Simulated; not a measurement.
# Which axis? Three views of GdRu₂Si₂

GdRu₂Si₂, tetragonal, space group I4/mmm (No. 139), a = 4.115 Å and c = 9.485 Å. Cell and atoms were relaxed with LDA.

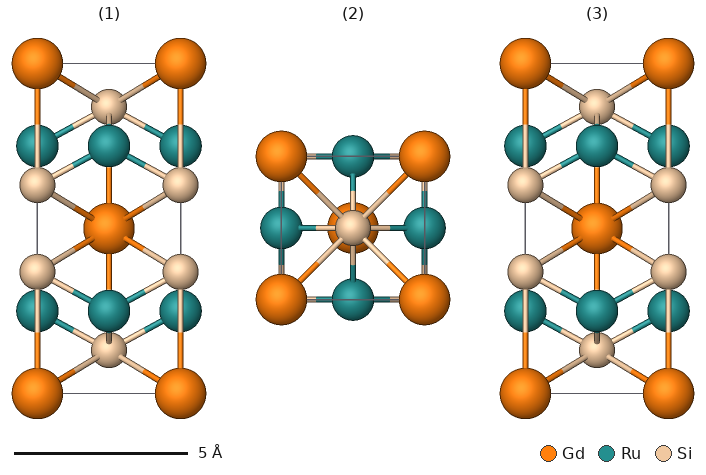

**Which panel looks down c?** Panel (2). Down c the outline of a tetragonal cell is a square, 4.12 Å on a side. The other two show rectangles of 4.12 by 9.49 Å.

Atoms that lie behind one another merge in such a view: the 27 balls drawn show at 17 places down a, 17 places down b and 9 places down c.

Cost of the run (cell relaxation, LDA, spin-polarised, GdSi2Ru2, 10 atoms, k-mesh 6×6×6, cutoff 420 eV): 92 s of wall time on 4 threads of Intel Xeon Platinum 8488C (Sapphire Rapids), shared host.
